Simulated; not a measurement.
# KI (Pm-3m): converging a phonon calculation, part 2 of 4

How do the frequencies of KI (Pm-3m) move with q mesh, k mesh and cutoff?

DFT LDA, scalar-relativistic, plane waves, PAW; PAW set soft_1.

So far, highest frequency on the path or at a solved wavevector (cm⁻¹): step 3 (the dispersion) 138; step 4 (q mesh 2×2×2) 138. The relaxed cell has a = 4.121 Å (conventional setting).

## Step 6: Another q mesh, k-mesh 12×12×12, q mesh 6×6×6

The q mesh is changed to 6×6×6, to see how far the force constants must reach; the k mesh is 12×12×12, against 8×8×8 in the base run, so that the q mesh divides it.

input.yaml

```yaml
crystal:
  lattice:
    - [4.1212982308, 0.0, 0.0]
    - [0.0, 4.1212982308, 0.0]
    - [0.0, 0.0, 4.1212982308]
  atoms:
    - { symbol: K, position: [0.0, 0.0, 0.0] }
    - { symbol: I, position: [0.5, 0.5, 0.5] }
kpoints:
  mp_grid: { grid: [12, 12, 12] }
hamiltonian:
  xc: lda
  pseudopotentials: { kind: paw, paw: { folder: soft_1 }, xc_functional: pbe }
scf:
  occupations: { method: fixed }
output:
  eigenvalues: true
phonons:
  method: dfpt
  qmesh: [6, 6, 6]
  temperatures: { t_max: 1000, t_step: 50 }
  qpath:
    path:
      - [[0.0, 0.0, 0.0], [0.0, 0.5, 0.0], [0.5, 0.5, 0.0], [0.0, 0.0, 0.0], [0.5, 0.5, 0.5], [0.0, 0.5, 0.0]]
      - [[0.5, 0.5, 0.5], [0.5, 0.5, 0.0]]
    npoints: 10
  non_analytic_term:
    high_frequency_dielectric_tensor: [[3.5745, 0.0, 0.0], [0.0, 3.5745, 0.0], [0.0, 0.0, 3.5745]]
    born_effective_charges:
      - { species: K, tensor: [[1.2233, 0.0, 0.0], [0.0, 1.2233, 0.0], [0.0, 0.0, 1.2233]] }
      - { species: I, tensor: [[-1.2233, 0.0, 0.0], [0.0, -1.2233, 0.0], [0.0, 0.0, -1.2233]] }
    source: "zone-centre run at this cell"
```

Launch:

```sh
$ dft run input.yaml --threads 4 --pin off --max-ram 10240MiB --backend cpu --events-out ev --progress --plain --runs-dir out
```

Numbers of over 12 decimals in the logs are rounded to 6 here.

What it wrote:

```text
[...]
Crystal: 2 atoms, lattice volume = 70.001 Å³
Basis set: ecut = 420 eV, 1357 PW (Γ), exchange–correlation on 60×60×60 points (8 copies of the dense FFT grid, shifted against one another)
Bands: 17, of which v1, the nominal top of the filled ones, is band 13 counted from 1 (12 counted from 0)
Symmetry: 48 space group operations
k-points: 84 of 1728
[...]
k-point 83: bands = [... 9 lower, -6.0076, 2.8035, 2.8035, 2.8035, 10.3878, 10.3878, 10.3878, 13.9785]
[...]
ASR residual: 2.030e-5 → 0.000e0 eV/Å²; symmetrization residual: 4.251e-6 eV/Å²
  ASR residual per site (eV/Å²): 1.75e-6 2.03e-5
  Γ frequencies (cm⁻¹): 0.00 0.00 0.00 88.13 88.13 88.13
--- Phonons (arbitrary-q DFPT): 20 irreducible q on the 6×6×6 mesh ---
[...]
interpolated dispersion: 63 rows × 6 modes
[...]
[key lines of the parts left out:]
SCF converged after 9 iterations
Free energy (F): -8855.113167 eV
Fermi energy:    4.893591 eV
```

Wall time 13 min (4 threads of Intel Xeon Platinum 8488C (Sapphire Rapids), shared host); peak memory 4.3 GiB.

Frequencies (cm⁻¹) solved at each irreducible wavevector; negative means imaginary. Frequencies by wavevector, by row:

```csv
q in reciprocal lattice units,star,mode 1,mode 2,mode 3,mode 4,mode 5,mode 6
0 0 0,1,0,0,0,88.1,88.1,88.1
0 0 0.1667,6,16.4,16.4,42.1,85.2,85.2,134.2
0 0 0.3333,6,30.9,30.9,71.5,78,78,136.5
0 0 -0.5,3,37.9,37.9,73.1,73.1,81.9,137.5
0 0.1667 0.1667,12,21.6,37.2,49.6,82.5,93.7,123.2
0 0.1667 0.3333,24,30.9,47,70.2,76.3,89.6,123.6
0 0.1667 -0.5,12,35.9,52.7,72.2,72.3,88.8,126.3
0 0.3333 0.3333,12,31,59.1,72.6,73,103.7,107.7
0 0.3333 -0.5,12,31.1,65.2,68.2,70.6,102.3,111.7
0 -0.5 -0.5,3,28.1,65.7,65.7,69.7,108.4,108.4
0.1667 0.1667 0.1667,8,40.2,40.2,54,91.1,91.1,114
0.1667 0.1667 0.3333,24,46.8,48.1,69.2,84.9,89.4,114.8
0.1667 0.1667 -0.5,12,50.8,51.9,69.2,81,89.4,118.8
0.1667 0.3333 0.3333,24,48.2,60.8,70.4,82.9,101.9,104
0.1667 0.3333 -0.5,24,48.3,65.1,68,80.9,100.7,109
0.1667 -0.5 -0.5,6,46.6,67.2,67.2,79.5,106.9,106.9
0.3333 0.3333 0.3333,8,64.3,64.3,67.3,97.8,97.8,100
0.3333 0.3333 -0.5,12,64.3,66.2,69.5,95.6,98.7,105.1
0.3333 -0.5 -0.5,6,65.3,70.2,70.2,95.5,103.9,103.9
-0.5 -0.5 -0.5,1,71.6,71.6,71.6,102.4,102.4,102.4
```

The mean frequency is 75.7 cm⁻¹, +0.0 cm⁻¹ against the base run, whose k mesh differs too.

## Step 7: Side by side

Times are for 4 threads of Intel Xeon Platinum 8488C (Sapphire Rapids), shared host. The series side by side:

```
no.  q mesh    k-mesh  mean frequency (cm⁻¹)  zero-point energy per atom (meV)  lowest frequency on the path (cm⁻¹)    time  memory (GiB)
  1   2×2×2     8×8×8                   75.4                             14.03                                    0    21 s          0.70
  2   3×3×3     9×9×9                   75.6                             14.07                                    0    44 s           1.3
  3   6×6×6  12×12×12                   75.7                             14.09                                    0  13 min           4.3
```

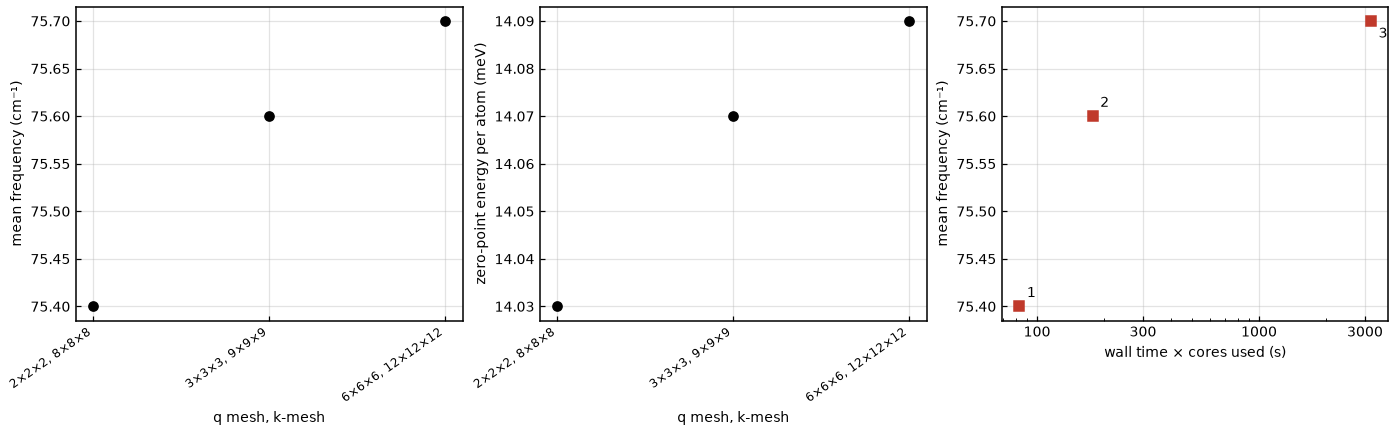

The series as plots; the last panel sets the first result against cost, with the runs numbered as in the table.

The phonon density of states has structure finer than the step of the table below, so its rows give means over 5 cm⁻¹, whole bins alone (the curve runs from 1 to 137 cm⁻¹). Peaks (cm⁻¹: height): 2×2×2, 8×8×8 69.0: 0.180; 3×3×3, 9×9×9 71.0: 0.248, 103.0: 0.0987; 6×6×6, 12×12×12 69.0: 0.232.

The runs together. The phonon density of states by wavenumber; means over each step; values in 1/cm⁻¹/cell:

```
wavenumber (cm⁻¹)  2×2×2, 8×8×8  3×3×3, 9×9×9  6×6×6, 12×12×12
                5        4.0e-4        3.5e-4           3.3e-4
               10       0.00167       0.00139          0.00132
               15       0.00446       0.00364          0.00362
               20       0.00890       0.00780          0.00715
               25        0.0161        0.0139           0.0127
               30        0.0408        0.0347           0.0322
               35        0.0615        0.0591           0.0531
               40        0.0533        0.0521           0.0478
               45        0.0461        0.0444           0.0427
               50        0.0455        0.0441           0.0441
               55        0.0476        0.0449           0.0488
               60        0.0522        0.0500           0.0583
               65        0.0762        0.0648           0.0872
               70         0.136         0.154            0.160
               75        0.0773        0.0904           0.0658
               80        0.0589        0.0602           0.0588
               85        0.0613        0.0658           0.0653
               90        0.0545        0.0614           0.0635
               95        0.0536        0.0635           0.0588
              100        0.0620        0.0724           0.0624
              105        0.0679        0.0686           0.0781
              110        0.0503        0.0349           0.0519
              115        0.0334        0.0272           0.0283
              120        0.0279        0.0244           0.0222
              125        0.0256        0.0232           0.0195
              130        0.0237        0.0218           0.0177
```

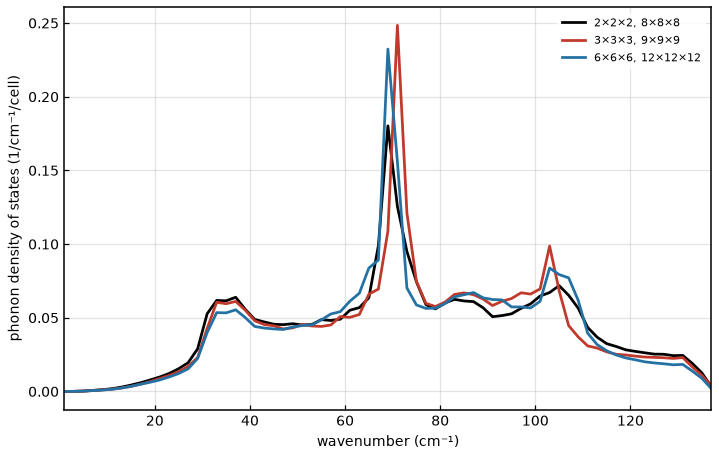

Phonon density of states against wavenumber.

The runs together, line C_V. C_V against temperature; values in J/mol-atom/K:

```
temperature (K)  2×2×2, 8×8×8  3×3×3, 9×9×9  6×6×6, 12×12×12
              0             0             0                0
             50          16.9          16.9             16.9
            100          22.4          22.4             22.4
            150          23.8          23.8             23.8
            200          24.3          24.3             24.3
            250          24.5          24.5             24.5
            300          24.6          24.6             24.6
            350          24.7          24.7             24.7
            400          24.8          24.8             24.8
            450          24.8          24.8             24.8
            500          24.8          24.8             24.8
            550          24.8          24.8             24.9
            600          24.9          24.9             24.9
            650          24.9          24.9             24.9
            700          24.9          24.9             24.9
            750          24.9          24.9             24.9
            800          24.9          24.9             24.9
            850          24.9          24.9             24.9
            900          24.9          24.9             24.9
            950          24.9          24.9             24.9
           1000          24.9          24.9             24.9
```

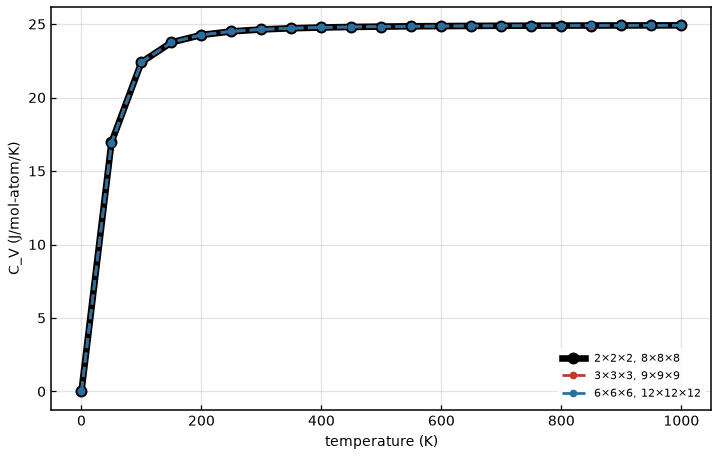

C_V, plotted against temperature.

## Step 8: Another k mesh, k-mesh 2×2×2, q mesh 2×2×2

The k mesh is changed to 2×2×2 on a small fixed q mesh, to find the coarsest that serves.

input.yaml, the sections that differ from step 6:

```yaml
kpoints:
  mp_grid: { grid: [2, 2, 2] }
phonons:
  method: dfpt
  dielectric: true
  rigid_motions: translations
  qmesh: [2, 2, 2]
  temperatures: { t_max: 1000, t_step: 50 }
  qpath:
    path:
      - [[0.0, 0.0, 0.0], [0.0, 0.5, 0.0], [0.5, 0.5, 0.0], [0.0, 0.0, 0.0], [0.5, 0.5, 0.5], [0.0, 0.5, 0.0]]
      - [[0.5, 0.5, 0.5], [0.5, 0.5, 0.0]]
    npoints: 10
# crystal, hamiltonian, scf, output: as in step 6
```

What it wrote:

```text
[...]
Crystal: 2 atoms, lattice volume = 70.001 Å³
Basis set: ecut = 420 eV, 1357 PW (Γ), exchange–correlation on 60×60×60 points (8 copies of the dense FFT grid, shifted against one another)
Bands: 17, of which v1, the nominal top of the filled ones, is band 13 counted from 1 (12 counted from 0)
Symmetry: 48 space group operations
k-points: 6 of 8 (irreducible under 8 space group operations)
[...]
SCF iter   1: F=—  HF=-8855.528692 eV  |F-HF|=—  |Δ(HF+E_count)|=         —  Δρ=4.26e-2  dr2=2.27e0  ethr=3.10e-3  ⟨swp⟩=4.0  Hψ=448  notcnv=0  defer=10
[...]
SCF iter   9: F=-8854.537893 eV  HF=-8854.537893 eV  |F-HF|=0.00e0  |Δ(HF+E_count)|=  3.86e-10  Δρ=1.31e-7  dr2=1.87e-11  ethr=1.00e-12  ⟨swp⟩=11.0  Hψ=688  notcnv=0
SCF 1 converged in 9 iterations: F = -8854.537893 eV  dr2 = 1.87e-11
[...]
DFPT response loops at Γ: preconditioner auto → none (the input reference at scf.mixing.eps_inf says where Resta's filter doesn't serve); β = 0.50; Broyden in place of MSR1
── the response to a field inside a basis, on 8×8×8 k-points: an SCF that follows is theirs, and a resumed run solves both again ──
Bands: 14, of which v1, the nominal top of the filled ones, is band 13 counted from 1 (12 counted from 0)
k-points: 20 of 512
[...]
Eigensolver: Dense (20 Hₖ)
SCF iter   1: F=—  HF=-8855.125491 eV  |F-HF|=—  |Δ(HF+E_count)|=         —  Δρ=5.37e-3  dr2=4.82e-2  ethr=1.00e-1
[...]
SCF iter   5: F=-8855.110350 eV  HF=-8855.110350 eV  |F-HF|=1.13e-7  |Δ(HF+E_count)|=   6.57e-6  Δρ=1.10e-5  dr2=9.53e-8  ethr=4.97e-8
SCF 1 converged in 5 iterations: F = -8855.110350 eV  dr2 = 9.53e-8
[...]
WARN: field response: ε∞ stands inside a basis, on 8×8×8 points; the force constants stand on the 2×2×2 k-mesh, whose period is 7.48 times the interband length at k = (0.0000, 0.0000, 0.0000), direct gap 3.619 eV, under 14: take them and everything formed from them as unconverged, and compare with a denser kpoints.mp_grid
[...]
SCF converged after 9 iterations
Free energy (F): -8854.537893 eV
[...]
Internal energy: -8854.537893 eV  (E = F + TS)
E sigma→0 (E₀):  -8854.537893 eV
Fermi energy:    5.097862 eV
[...]
--- Band table (eV; the first three rows and the last of 6) ---
  k-point 0: bands = [... 9 lower, -6.4896, 4.6410, 4.6410, 4.6410, 8.2601, 9.1924, 9.1924, 13.2067]
  k-point 1: bands = [... 9 lower, -5.9875, 2.1942, 4.6922, 4.6922, 10.5053, 10.6431, 11.8425, 12.3308]
  k-point 2: bands = [... 9 lower, -6.0000, 2.9728, 2.9728, 5.0979, 8.4317, 10.4503, 11.4649, 11.4649]
  k-point 5: bands = [... 9 lower, -5.7484, 2.9580, 2.9580, 2.9580, 10.4133, 10.4133, 10.4133, 13.9662]
--- Phonons (Γ-DFPT): 2 representative perturbations + reference, on 6 of 8 k-points (Σ response iterations 12) ---
  k mesh reduced under 8 symmetry operations, with k and −k counted as one. Each operation leaves every solved perturbation unchanged. A smaller set is not considered because the run solves the response to a homogeneous field
  ASR residual: 8.625e-6 → 0.000e0 eV/Å²; symmetrization residual: 3.045e-5 eV/Å²
  ASR residual per site (eV/Å²): 8.63e-6 3.67e-6
  Γ frequencies (cm⁻¹): 0.00 0.00 0.00 65.30 65.30 65.30
  ε∞ (high-frequency dielectric tensor):
        3.574868    -0.000000     0.000000
       -0.000000     3.574868     0.000000
        0.000000     0.000000     3.574868
  ε⁰ (static dielectric tensor: ions relaxed, cell fixed):
       11.836390    -0.000000     0.000000
       -0.000000    11.836390     0.000000
        0.000000     0.000000    11.836390
  ε⁰ − ε∞ (ionic part):
        8.261522     0.000000     0.000000
        0.000000     8.261522     0.000000
        0.000000     0.000000     8.261522
  softest optical mode at Γ: 65.30 cm⁻¹; the repairs (sum rule, projections) moved no ω² at Γ by more than (1.15 cm⁻¹)²
  Born effective charges Z* (e; rows j = field, columns β = displacement):
    site 0:
         1.22387   -0.00000    0.00000
         0.00000    1.22387    0.00000
         0.00000    0.00000    1.22387
    site 1:
        -1.22387    0.00000    0.00000
        -0.00000   -1.22387   -0.00000
         0.00000    0.00000   -1.22387
  Z* charge neutrality: 2.889e-3 e pre-enforcement
  solved inside a basis spanned on kpoints, on 8×8×8 k-points, its susceptibility summed on 10×10×10: ε∞ is read to err by 1.1e-2, Z* by 2.0e-2 e (field_mesh: kpoints solves on kpoints); Z* is corrected for what the basis lacks
  optical modes at Γ without the LO–TO term, one row a degenerate level:
      ω (cm⁻¹)  modes    IR ((D/Å)²/amu)
         65.30      3             3.4684
  optical modes at Γ + LO–TO along q̂ = [1.0000, 0.0000, 0.0000]:
      ω (cm⁻¹)  modes    IR ((D/Å)²/amu)
         65.30      2             2.3123
        118.82      1             1.1561
  optical modes at Γ + LO–TO along q̂ = [0.0000, 1.0000, 0.0000]:
      ω (cm⁻¹)  modes    IR ((D/Å)²/amu)
         65.30      2             2.3123
        118.82      1             1.1561
  optical modes at Γ + LO–TO along q̂ = [0.0000, 0.0000, 1.0000]:
      ω (cm⁻¹)  modes    IR ((D/Å)²/amu)
         65.30      2             2.3123
        118.82      1             1.1561
--- Phonons (arbitrary-q DFPT): 4 irreducible q on the 2×2×2 mesh ---
[...]
interpolated dispersion: 63 rows × 6 modes
[...]
zero-point energy: 0.020575 eV/cell   skipped modes (ω ≤ 0): 209, of them read as no rigid motion or as one in doubt: 206 (1.265e0 modes/cell left out, lowest -74.22 cm⁻¹)   left out of the sums: 2.11e-1 of the cell's modes: C_V's classical limit lies that fraction below 3 k_B per atom; for a crystal, a wire or a layer, F and S can be off by more, and a phonons.interpolated_qmesh denser along its periods is the remedy for the sampling
```

Elapsed: 6.9 s, on 4 threads; peak memory 0.58 GiB.

The run finished; it serves as a test, and its numbers are not taken as the result.

## Step 9: Another k mesh, k-mesh 4×4×4, q mesh 2×2×2

The k mesh is changed to 4×4×4 on a small fixed q mesh, to find the coarsest that serves.

input.yaml: that of step 8 with these lines changed.

```diff
@@ -9,3 +9,3 @@
 kpoints:
-  mp_grid: { grid: [2, 2, 2] }
+  mp_grid: { grid: [4, 4, 4] }
 hamiltonian:
```

What it wrote:

```text
[...]
Crystal: 2 atoms, lattice volume = 70.001 Å³
Basis set: ecut = 420 eV, 1357 PW (Γ), exchange–correlation on 60×60×60 points (8 copies of the dense FFT grid, shifted against one another)
Bands: 17, of which v1, the nominal top of the filled ones, is band 13 counted from 1 (12 counted from 0)
Symmetry: 48 space group operations
k-points: 18 of 64 (irreducible under 8 space group operations, time reversal used)
[...]
SCF iter   1: F=—  HF=-8856.346079 eV  |F-HF|=—  |Δ(HF+E_count)|=         —  Δρ=4.60e-2  dr2=2.94e0  ethr=3.10e-3  ⟨swp⟩=4.2  Hψ=1391  notcnv=0  defer=26
[...]
SCF iter   9: F=-8855.097607 eV  HF=-8855.097607 eV  |F-HF|=3.64e-12  |Δ(HF+E_count)|=  1.89e-10  Δρ=9.87e-8  dr2=5.26e-12  ethr=1.00e-12  ⟨swp⟩=12.3  Hψ=2311  notcnv=0
SCF 1 converged in 9 iterations: F = -8855.097607 eV  dr2 = 5.26e-12
[...]
Bands: 14, of which v1, the nominal top of the filled ones, is band 13 counted from 1 (12 counted from 0)
k-points: 20 of 512
[...]
Eigensolver: Dense (20 Hₖ)
SCF iter   1: F=—  HF=-8855.106960 eV  |F-HF|=—  |Δ(HF+E_count)|=         —  Δρ=3.37e-4  dr2=1.55e-4  ethr=1.00e-1
[...]
SCF iter   4: F=-8855.106916 eV  HF=-8855.106916 eV  |F-HF|=2.15e-8  |Δ(HF+E_count)|=   1.51e-7  Δρ=8.19e-6  dr2=4.26e-8  ethr=2.50e-9
SCF 1 converged in 4 iterations: F = -8855.106916 eV  dr2 = 4.26e-8
[...]
SCF converged after 9 iterations
Free energy (F): -8855.097607 eV
[...]
Internal energy: -8855.097607 eV  (E = F + TS)
E sigma→0 (E₀):  -8855.097607 eV
Fermi energy:    4.904789 eV
[...]
--- Band table (eV; the first three rows and the last of 18) ---
  k-point 0: bands = [... 9 lower, -6.7137, 4.4638, 4.4638, 4.4638, 8.2182, 9.1795, 9.1795, 13.2519]
  k-point 1: bands = [... 9 lower, -6.4345, 3.0308, 4.4904, 4.4904, 9.2918, 9.6573, 10.9246, 13.1267]
  k-point 2: bands = [... 9 lower, -6.1853, 2.0704, 4.5157, 4.5157, 10.4535, 10.6752, 11.7637, 12.2797]
  k-point 17: bands = [... 9 lower, -5.9934, 2.8120, 2.8120, 2.8120, 10.3891, 10.3891, 10.3891, 13.9778]
[...]
ASR residual: 4.151e-5 → 0.000e0 eV/Å²; symmetrization residual: 4.310e-6 eV/Å²
  ASR residual per site (eV/Å²): 2.20e-5 4.15e-5
  Γ frequencies (cm⁻¹): 0.00 0.00 0.00 87.35 87.35 87.35
  ε∞ (high-frequency dielectric tensor):
        3.573956    -0.000000     0.000000
       -0.000000     3.573956     0.000000
        0.000000     0.000000     3.573956
  ε⁰ (static dielectric tensor: ions relaxed, cell fixed):
        8.182166    -0.000000     0.000000
       -0.000000     8.182166    -0.000000
        0.000000    -0.000000     8.182166
  ε⁰ − ε∞ (ionic part):
        4.608210     0.000000     0.000000
        0.000000     4.608210    -0.000000
        0.000000    -0.000000     4.608210
[...]
Born effective charges Z* (e; rows j = field, columns β = displacement):
    site 0:
         1.22277    0.00000    0.00000
         0.00000    1.22277    0.00000
         0.00000    0.00000    1.22277
    site 1:
        -1.22277   -0.00000    0.00000
        -0.00000   -1.22277   -0.00000
        -0.00000    0.00000   -1.22277
  Z* charge neutrality: 6.370e-4 e pre-enforcement
[...]
optical modes at Γ without the LO–TO term, one row a degenerate level:
      ω (cm⁻¹)  modes    IR ((D/Å)²/amu)
         87.35      3             3.4622
  optical modes at Γ + LO–TO along q̂ = [1.0000, 0.0000, 0.0000]:
      ω (cm⁻¹)  modes    IR ((D/Å)²/amu)
         87.35      2             2.3081
        132.17      1             1.1541
  optical modes at Γ + LO–TO along q̂ = [0.0000, 1.0000, 0.0000]:
      ω (cm⁻¹)  modes    IR ((D/Å)²/amu)
         87.35      2             2.3081
        132.17      1             1.1541
  optical modes at Γ + LO–TO along q̂ = [0.0000, 0.0000, 1.0000]:
      ω (cm⁻¹)  modes    IR ((D/Å)²/amu)
         87.35      2             2.3081
        132.17      1             1.1541
--- Phonons (arbitrary-q DFPT): 4 irreducible q on the 2×2×2 mesh ---
[...]
interpolated dispersion: 63 rows × 6 modes
[...]
```

It took 10 s on 4 threads; peak memory 0.54 GiB; 35 s of CPU time.

The run finished; it serves as a test, and its numbers are not taken as the result.

## Step 10: Another k mesh, k-mesh 6×6×6, q mesh 2×2×2

The k mesh is changed to 6×6×6 on a small fixed q mesh, to find the coarsest that serves.

input.yaml: that of step 9 with these lines changed.

```diff
@@ -9,3 +9,3 @@
 kpoints:
-  mp_grid: { grid: [4, 4, 4] }
+  mp_grid: { grid: [6, 6, 6] }
 hamiltonian:
```

What it wrote:

```text
[...]
Crystal: 2 atoms, lattice volume = 70.001 Å³
Basis set: ecut = 420 eV, 1357 PW (Γ), exchange–correlation on 60×60×60 points (8 copies of the dense FFT grid, shifted against one another)
Bands: 17, of which v1, the nominal top of the filled ones, is band 13 counted from 1 (12 counted from 0)
Symmetry: 48 space group operations
k-points: 40 of 216 (irreducible under 8 space group operations, time reversal used)
[...]
optical modes at Γ + LO–TO along q̂ = [0.0000, 1.0000, 0.0000]:
      ω (cm⁻¹)  modes    IR ((D/Å)²/amu)
         88.06      2             2.3101
        132.67      1             1.1550
  optical modes at Γ + LO–TO along q̂ = [0.0000, 0.0000, 1.0000]:
      ω (cm⁻¹)  modes    IR ((D/Å)²/amu)
         88.06      2             2.3101
        132.67      1             1.1550
--- Phonons (arbitrary-q DFPT): 4 irreducible q on the 2×2×2 mesh ---
[...]
interpolated dispersion: 63 rows × 6 modes
[...]
[key lines of the parts left out:]
SCF converged after 9 iterations
Free energy (F): -8855.112363 eV
Fermi energy:    4.894504 eV
```

Elapsed: 16 s, on 4 threads; peak memory 0.58 GiB.

The highest optical mode at the zone centre (no LO-TO term) is 88.1 cm⁻¹, -0.1 cm⁻¹ against the base run.

The log warns of the k mesh: “the force constants stand on the 6×6×6 k-mesh, whose period is 12.49 times the interband length at k = (0.0000, 0.0000, 0.0000), direct gap 3.762 eV, under 14: take them and everything formed from them as unconverged”.

[end of part 2 of 4]

[Logs are printed without paths, hosts, clocks, repeated set-up lines and the standing remarks that a program may print on its own settings, such as how far it seeks lower states.]

[Hosts, paths, dates, database ids (printed as entryN), source tags and the programs' standing remarks are cut or masked in the printed files.]
